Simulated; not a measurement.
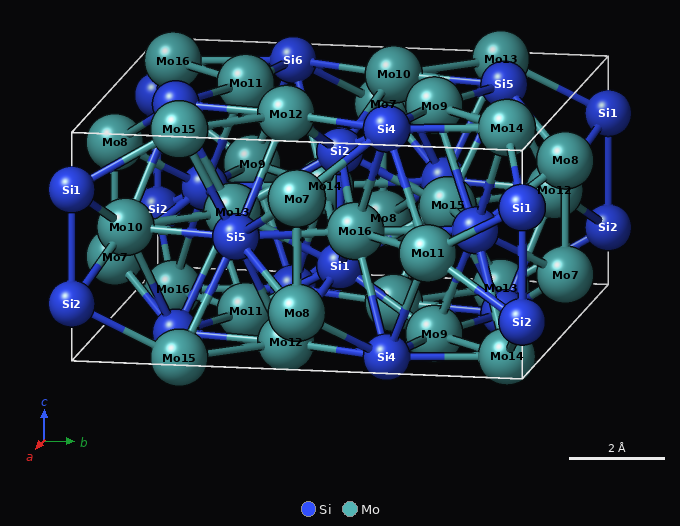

**Figure 1.** The structure as given in the input (ball-and-stick view of the cell 2 times as large as that of the calculation, set on its symmetry axes, seen slightly off an axis; atoms are numbered from 1 in the order of the input).

## Mo$_{5}$Si$_{3}$: geometry relaxation (part 1 of 2)

System: Mo$_{5}$Si$_{3}$ (I4/mcm, 16 atoms in the cell).
Method: DFT, PBE, plane-wave PAW, default files, scalar-relativistic, frozen cores, no spin polarisation.

Its volume is 1.02 times that of the source entry. It belongs to a series of runs on one base structure; here: volume scaled by 1.02, ions relaxed. Figures and captions count atoms from 1; the log counts them from 0 in places.

**Log**
```
Warning: output.stress: scf.convergence.dr2_threshold = 1e-7 eV (the SCF's general default) is looser than the 1.6e-9 eV advised for a printed stress (1e-10 eV for each atom of the cell: 16). What an SCF threshold leaves in a stress goes as its square root, and in the free energy as the threshold itself, and one threshold admits the most on a small cell: of the crystals measured, under no hybrid functional and no lock of the moments, on runs that ended without the residual-converged pass, on stresses that held no estimate of that error, the worst erred by over 100 MPa in a component at 1e-7 eV an atom and by under 5 at 1e-10. Every solve of this run answers to scf.convergence.dr2_threshold, and the tensor of one is reported: a single SCF on the reported geometry and on this run's grids (its basis.xc_grid and basis.ecutrho_ratio typed), with scf.convergence.dr2_threshold at 1.6e-9 eV or tighter, prints it and tightens no other solve. Else set scf.convergence.dr2_threshold to 1.6e-9 eV or tighter. The threshold is an SCF's pass mark: one that does not reach it within its budget of iterations ends unconverged, or closes short of it on a stop that the run arms, and scf.convergence.dr2_threshold's page says what that costs each kind of run
Mo: output.efg is read without spin–orbit coupling, which moves field gradients at and beside such atoms by some per cent and up to a factor of two; PAW files take it under magnetization.noncollinear and magnetization.spin_orbit
Engine: dft, x86_64-unknown-linux-gnu
Pseudopotentials: kind: paw
Pseudopotential: Si, paw, valence charge 4, recommended cutoff 420 eV (normal), Si.paw
Pseudopotential: Mo, paw, valence charge 14, recommended cutoff 420 eV (normal), Mo.paw
Functional definition: PBE
  parameter kappa = 0.804
  parameter beta = 0.06672455060314922
  exchange = pbe_x(kappa = kappa, mu = beta*pi^2/3)
  correlation = pbe_c(beta = beta)
Crystal: 16 atoms, lattice volume = 231.268 Å³
Basis set: ecut = 420 eV, 4509 PW (Γ), exchange–correlation on 100×100×100 points (8 copies of the dense FFT grid, shifted against one another)
Bands: 99, of which v1, the nominal top of the filled ones, is band 82 counted from 1 (81 counted from 0)
Symmetry: 16 space group operations
Space group: I4/mcm (ITA 140), of the structure as read, at distance tolerance 6.1e-5 Å
k-points: 59 of 512
Non-local potential: Si, projectors of the file, l = 0: 2, l = 1: 2, l = 2: 2
Non-local potential: Mo, projectors of the file, l = 0: 3, l = 1: 2, l = 2: 2, l = 3: 1
PAW form: soft (Blöchl's): semilocal exchange-correlation on the pseudo side does not see the compensation charge
PAW one-centre angular grid: Si, 110 points (default); XC on 64 Gauss nodes
PAW one-centre angular grid: Mo, 590 points (default); XC on 64 Gauss nodes
Initial density: superposition of atomic densities (neutral atoms: chi_scale 0, normalization atom), corrected by the library's trained network
Initial wavefunctions: pseudopotential atomic-orbital guess
Functional: x = pbe(κ = 0.804, μ = 0.2195149727645171), c = pbe(β = 0.06672455060314922)
SCF iter   1: F=—  HF=-53381.502195 eV  |F-HF|=—  |Δ(HF+E_count)|=         —  Δρ=5.90e-3  dr2=4.73e-2  ethr=1.77e-3  ⟨swp⟩=6.1  Hψ=21038  notcnv=0  defer=9
preconditioner: auto → Kerker (q_TF=auto, 2.576 Å⁻¹)  [metal: Δε(μ)=0.010 eV  Ē_g=5.283 eV  σ=0.050 eV  W_gap=0.05  n_scr=54 (ndim 8)  ℏωp=22.4 eV  f_vac=0.000  D(μ)=8.39/eV (n_scr^D=54)]
SCF iter   2: F=—  HF=-53381.500169 eV  |F-HF|=—  |Δ(HF+E_count)|=   2.03e-3  Δρ=3.35e-3  dr2=1.55e-2  ethr=2.89e-5  ⟨swp⟩=1.8  Hψ=7554  notcnv=0  defer=65
SCF iter   3: F=—  HF=-53381.498471 eV  |F-HF|=—  |Δ(HF+E_count)|=   1.70e-3  Δρ=4.48e-4  dr2=4.11e-4  ethr=9.42e-6  ⟨swp⟩=2.2  Hψ=8077  notcnv=0  defer=65
SCF iter   4: F=—  HF=-53381.498645 eV  |F-HF|=—  |Δ(HF+E_count)|=   1.74e-4  Δρ=1.25e-4  dr2=3.35e-5  ethr=2.50e-7  ⟨swp⟩=2.0  Hψ=7944  notcnv=0  defer=65
iter 5 did not close the SCF: its close was put off for the readings that it lacked (scf_convergence_deferred on its scf_iter line)
SCF iter   5: F=-53381.498641 eV  HF=-53381.498642 eV  |F-HF|=9.42e-7  |Δ(HF+E_count)|=   2.99e-6  Δρ=2.33e-5  dr2=1.67e-6  ethr=2.04e-8  ⟨swp⟩=2.4  Hψ=8094  notcnv=0  defer=65
SCF iter   6: F=-53381.498642 eV  HF=-53381.498642 eV  |F-HF|=5.18e-8  |Δ(HF+E_count)|=   1.34e-7  Δρ=5.19e-6  dr2=8.49e-8  ethr=1.02e-9  ⟨swp⟩=6.7  Hψ=36387  notcnv=0
SCF 1 converged in 6 iterations: F = -53381.498642 eV  dr2 = 8.49e-8
  greatest PAW one-centre occupation: 0.998 electrons in one spin orbital (limit 2), on the Mo atom at site 7 (counted from 0), in its partial waves of l = 0
relax step   1: F+E_penalty+E_count = -53381.49864176 eV  Δ(F+E_penalty+E_count) = +0.000e0 eV  max|allowed force component| = 2.281e-2 eV/Å  Δτ_max = 0.0000 Å  (6 SCF iters, dr2 threshold 1.00e-5 eV, accepted)
Initial density: handed on by an earlier stage of this run
Initial wavefunctions: those handed on with the density
iter 1 solved again at ethr=4.98e-7 eV; its pass at ethr=3.10e-3 eV (dr2=8.17e-4 eV) is discarded
SCF iter   1: F=—  HF=-53381.498696 eV  |F-HF|=—  |Δ(HF+E_count)|=         —  Δρ=2.82e-4  dr2=8.10e-4  ethr=4.98e-7  ⟨swp⟩=1.0  Hψ=13930  notcnv=0  defer=70
preconditioner: auto → Kerker (q_TF=auto, 2.576 Å⁻¹)  [metal: Δε(μ)=0.006 eV  Ē_g=5.280 eV  σ=0.050 eV  W_gap=0.03  n_scr=54 (ndim 8)  ℏωp=22.4 eV  f_vac=0.000  D(μ)=8.48/eV (n_scr^D=54)]
SCF iter   2: F=—  HF=-53381.498645 eV  |F-HF|=—  |Δ(HF+E_count)|=   5.17e-5  Δρ=1.55e-4  dr2=2.84e-4  ethr=4.94e-7  ⟨swp⟩=1.0  Hψ=5701  notcnv=0  defer=70
SCF iter   3: F=—  HF=-53381.498619 eV  |F-HF|=—  |Δ(HF+E_count)|=   2.55e-5  Δρ=2.16e-5  dr2=4.68e-6  ethr=1.73e-7  ⟨swp⟩=2.0  Hψ=6629  notcnv=0  defer=70
SCF iter   4: F=—  HF=-53381.498819 eV  |F-HF|=—  |Δ(HF+E_count)|=   2.00e-4  Δρ=5.72e-6  dr2=8.83e-8  ethr=6.10e-11  ⟨swp⟩=6.9  Hψ=36942  notcnv=0
iter 5 did not close the SCF: its close was put off for the readings that it lacked (scf_convergence_deferred on its scf_iter line)
SCF iter   5: F=-53381.498819 eV  HF=-53381.498819 eV  |F-HF|=1.37e-9  |Δ(HF+E_count)|=   1.92e-8  Δρ=9.04e-7  dr2=2.31e-9  ethr=5.38e-11  ⟨swp⟩=2.0  Hψ=7976  notcnv=0  defer=70
SCF iter   6: F=-53381.498819 eV  HF=-53381.498819 eV  |F-HF|=5.82e-11  |Δ(HF+E_count)|=  4.66e-10  Δρ=2.13e-7  dr2=9.42e-11  ethr=1.41e-12  ⟨swp⟩=4.4  Hψ=29855  notcnv=0
SCF 2 converged in 6 iterations: F = -53381.498819 eV  dr2 = 9.42e-11
relax step   2: F+E_penalty+E_count = -53381.49881866 eV  Δ(F+E_penalty+E_count) = -1.769e-4 eV  max|allowed force component| = 5.442e-3 eV/Å  Δτ_max = 0.0020 Å  (6 SCF iters, accepted)
```

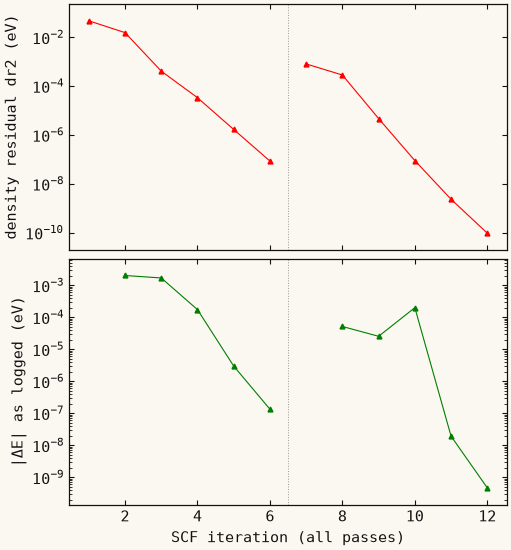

**Figure 2.** Convergence of the self-consistent field: density residual dr2 and size of the energy change against the SCF iteration. The dotted lines part the SCF passes of the relaxation: geometry steps, rejected trials and re-solves on a re-selected basis. The passes take 6 and 6 iterations.

```
NSCF: frozen V_eff on 59 k-points
the band table was solved once a step of the walk had ended and its energy, with any forces and stress, was formed, with the checks that follow a solve (22846 applications of the Hamiltonian). They found nothing against the state; the energy, forces and stress were not computed again (output.eigenvalues in the input reference)
SCF converged after 6 iterations
Free energy (F): -53381.498819 eV
Harris-Foulkes:  -53381.498819 eV  (|F-HF|=5.82e-11)
Internal energy: -53381.426325 eV  (E = F + TS)
E sigma→0 (E₀):  -53381.462572 eV
Entropy (-TS):   -0.072493 eV (-4.531 meV/atom)
Fermi energy:    18.340273 eV
--- Per-component energies (eV) ---
  E_band       = -651.858978
  E_kinetic    = 4682.608112
  E_local      = -9737.910926  (includes V_loc(G=0)·N_el)
  E_nonlocal   = 1579.862715
  E_hartree    = 3434.187079
  E_xc         = -2179.976722
  E_vxc        = -2589.631539  (∫ρ·V_xc dr)
  E_paw        = -35090.411261  (= ΣΔE_a)
  E_vpaw       = -1455.161498  (= ΣTr[D̂ρ^β])
  E_aug_tail   = 0.000373  (compensation charges beyond the density's cutoff)
  E_ewald      = -16069.785695
  E_smearing   = -0.072493  (= −TS)
  E_closure    = 0.000000  (closes the sum)
  Σ components = -53381.498819   (vs F -53381.498819, Δ=0.00e0)
--- Forces (eV/Å), atoms counted from 1 ---
  atom   1  Si    -0.00000000    -0.00000000     0.00000000
  atom   2  Si    -0.00000000    -0.00000000     0.00000000
  atom   3  Si     0.00034053     0.00034053     0.00000000
  atom   4  Si    -0.00034053     0.00034053     0.00000000
  atom   5  Si    -0.00034053    -0.00034053     0.00000000
  atom   6  Si     0.00034053    -0.00034053     0.00000000
  atom   7  Mo    -0.00000000    -0.00000000     0.00000000
  atom   8  Mo    -0.00000000    -0.00000000     0.00000000
  atom   9  Mo     0.00014571    -0.00544231    -0.00000000
  atom  10  Mo     0.00544231     0.00014571    -0.00000000
  atom  11  Mo    -0.00014571     0.00544231     0.00000000
  atom  12  Mo    -0.00544231    -0.00014571    -0.00000000
  atom  13  Mo     0.00014571     0.00544231     0.00000000
  atom  14  Mo     0.00544231    -0.00014571     0.00000000
  atom  15  Mo    -0.00014571    -0.00544231     0.00000000
  atom  16  Mo    -0.00544231     0.00014571    -0.00000000
  max |Σ_I F_I| component: 1.99e-17 eV/Å
--- Stress (GPa, compression-positive) ---
       -0.467612       0.000000       0.000000
        0.000000      -0.467612      -0.000000
        0.000000      -0.000000      -1.049665
  P = ⅓ Tr σ = -0.6616 GPa (-6.616 kbar)
--- PAW observables at the nuclei: V_zz in 10²¹ V/m², potentials from the cell's mean, atoms counted from 1 ---
  atom   1  Si V_zz =    +3.205541   η = 0.0000   by run symmetry: allowed
            electrostatic potential = -1371.060556 V   contact ρ = none
  atom   2  Si V_zz =    +3.205541   η = 0.0000   by run symmetry: allowed
            electrostatic potential = -1371.060556 V   contact ρ = none
  atom   3  Si V_zz =    +3.910170   η = 0.3445   by run symmetry: allowed
            electrostatic potential = -1371.071895 V   contact ρ = none
  atom   4  Si V_zz =    +3.910170   η = 0.3445   by run symmetry: allowed
            electrostatic potential = -1371.071895 V   contact ρ = none
  atom   5  Si V_zz =    +3.910170   η = 0.3445   by run symmetry: allowed
            electrostatic potential = -1371.071895 V   contact ρ = none
  atom   6  Si V_zz =    +3.910170   η = 0.3445   by run symmetry: allowed
            electrostatic potential = -1371.071895 V   contact ρ = none
  atom   7  Mo V_zz =    +0.544816   η = 0.0000   by run symmetry: allowed   C_q = -0.2898 MHz
            electrostatic potential = -6360.165454 V   contact ρ = none
  atom   8  Mo V_zz =    +0.544816   η = 0.0000   by run symmetry: allowed   C_q = -0.2898 MHz
            electrostatic potential = -6360.165454 V   contact ρ = none
  atom   9  Mo V_zz =    +4.245852   η = 0.8353   by run symmetry: allowed   C_q = -2.2586 MHz
            electrostatic potential = -6359.936520 V   contact ρ = none
  atom  10  Mo V_zz =    +4.245852   η = 0.8353   by run symmetry: allowed   C_q = -2.2586 MHz
            electrostatic potential = -6359.936520 V   contact ρ = none
  atom  11  Mo V_zz =    +4.245852   η = 0.8353   by run symmetry: allowed   C_q = -2.2586 MHz
            electrostatic potential = -6359.936520 V   contact ρ = none
  atom  12  Mo V_zz =    +4.245852   η = 0.8353   by run symmetry: allowed   C_q = -2.2586 MHz
            electrostatic potential = -6359.936520 V   contact ρ = none
  atom  13  Mo V_zz =    +4.245852   η = 0.8353   by run symmetry: allowed   C_q = -2.2586 MHz
            electrostatic potential = -6359.936520 V   contact ρ = none
  atom  14  Mo V_zz =    +4.245852   η = 0.8353   by run symmetry: allowed   C_q = -2.2586 MHz
            electrostatic potential = -6359.936520 V   contact ρ = none
  atom  15  Mo V_zz =    +4.245852   η = 0.8353   by run symmetry: allowed   C_q = -2.2586 MHz
            electrostatic potential = -6359.936520 V   contact ρ = none
  atom  16  Mo V_zz =    +4.245852   η = 0.8353   by run symmetry: allowed   C_q = -2.2586 MHz
            electrostatic potential = -6359.936520 V   contact ρ = none
--- Band table (eV; the first three rows and the last of 59) ---
  k-point 0: bands = ["-42.8430", "-42.7503", "-42.7246", "-42.7246", "-42.6874", "-42.6750", "-42.6515", "-42.6515", "-42.6272", "-42.4903", "-18.0437", "-17.1430", "-17.1372", "-17.1372", "-17.1045", "-17.1032", "-17.1032", "-17.0118", "-16.9924", "-16.9654", "-16.9654", "-16.8816", "-16.8290", "-16.8260", "-16.7664", "-16.7664", "-16.6829", "-16.6829", "-16.6743", "-16.6618", "-16.6193", "-16.6193", "-16.6085", "-16.5798", "-16.5798", "-16.5461", "-16.5406", "-16.5406", "-16.5197", "-15.8391", "6.7582", "8.4810", "9.5029", "9.8281", "9.8281", "11.5931", "12.2156", "12.2695", "12.2695", "12.6282", "13.6296", "13.6296", "13.7035", "13.8498", "13.8660", "13.8840", "13.9297", "13.9297", "14.5820", "14.5820", "14.5854", "14.6763", "14.6763", "14.9252", "14.9264", "15.2008", "15.5173", "15.5173", "15.7959", "16.2474", "16.2474", "16.3001", "16.3121", "16.3652", "16.6386", "17.2138", "17.2138", "17.8437", "18.1656", "18.1656", "18.6119", "18.6614", "18.8432", "18.8432", "19.0477", "19.2105", "19.2105", "19.2717", "19.3354", "19.8273", "20.1116", "20.3263", "20.3315", "20.3315", "20.8309", "20.8309", "20.8986", "20.9501", "20.9501"]
  k-point 1: bands = ["-42.8427", "-42.7499", "-42.7262", "-42.7237", "-42.6868", "-42.6777", "-42.6512", "-42.6497", "-42.6273", "-42.4903", "-18.0437", "-17.1581", "-17.1335", "-17.1249", "-17.1175", "-17.1024", "-17.0811", "-17.0120", "-16.9989", "-16.9730", "-16.9618", "-16.8844", "-16.8303", "-16.8231", "-16.7655", "-16.7649", "-16.6858", "-16.6777", "-16.6701", "-16.6682", "-16.6292", "-16.6146", "-16.6035", "-16.5799", "-16.5754", "-16.5602", "-16.5444", "-16.5312", "-16.5166", "-15.8391", "6.7992", "8.4712", "9.3996", "9.8296", "9.8385", "11.5773", "12.0904", "12.3580", "12.3580", "12.6469", "13.4715", "13.6584", "13.6715", "13.8329", "13.8448", "13.8745", "13.9851", "14.1106", "14.5123", "14.5656", "14.6178", "14.6375", "14.6824", "14.9117", "15.0678", "15.2253", "15.5042", "15.6393", "15.8019", "16.1931", "16.2291", "16.2879", "16.4019", "16.4027", "16.6758", "17.1498", "17.2329", "17.7880", "18.0770", "18.1198", "18.5207", "18.6740", "18.7338", "18.8950", "19.0165", "19.0681", "19.1947", "19.3357", "19.4229", "19.9015", "20.1366", "20.1615", "20.2678", "20.3851", "20.7450", "20.8273", "20.8496", "20.8633", "21.0585"]
  k-point 2: bands = ["-42.8420", "-42.7486", "-42.7302", "-42.7211", "-42.6856", "-42.6836", "-42.6505", "-42.6462", "-42.6274", "-42.4903", "-18.0436", "-17.1669", "-17.1417", "-17.1242", "-17.1006", "-17.0984", "-17.0602", "-17.0125", "-17.0084", "-16.9889", "-16.9652", "-16.8840", "-16.8294", "-16.8241", "-16.7628", "-16.7559", "-16.6905", "-16.6805", "-16.6717", "-16.6632", "-16.6428", "-16.6063", "-16.6005", "-16.5799", "-16.5750", "-16.5661", "-16.5520", "-16.5267", "-16.5099", "-15.8392", "6.9098", "8.4271", "9.2020", "9.8323", "9.8331", "11.5408", "11.9938", "12.3440", "12.5190", "12.7566", "13.3127", "13.4734", "13.7241", "13.8840", "13.8939", "13.9065", "14.0447", "14.1950", "14.4395", "14.5230", "14.6803", "14.7019", "14.7202", "14.8181", "15.2767", "15.3015", "15.5809", "15.8173", "15.9380", "16.0960", "16.1904", "16.2543", "16.4640", "16.5336", "16.7677", "16.9869", "17.2964", "17.6719", "17.8979", "18.0109", "18.2882", "18.5265", "18.7510", "18.8476", "18.8630", "18.9598", "19.2812", "19.3222", "19.5337", "19.8688", "19.9629", "20.1184", "20.1518", "20.6018", "20.6316", "20.7646", "20.7813", "20.8062", "20.8578"]
```

Cost: the run behind this (16 atoms in its input) took 26 s on 4 threads of Intel Xeon 6975P-C (Granite Rapids), with a peak memory of 1.6 GiB. The command was `dft run input.yaml --threads 4 --pin off --max-ram 8192MiB --backend cpu --events-out ev --progress --plain --runs-dir out`. The host was shared with other jobs. The program was a development build.
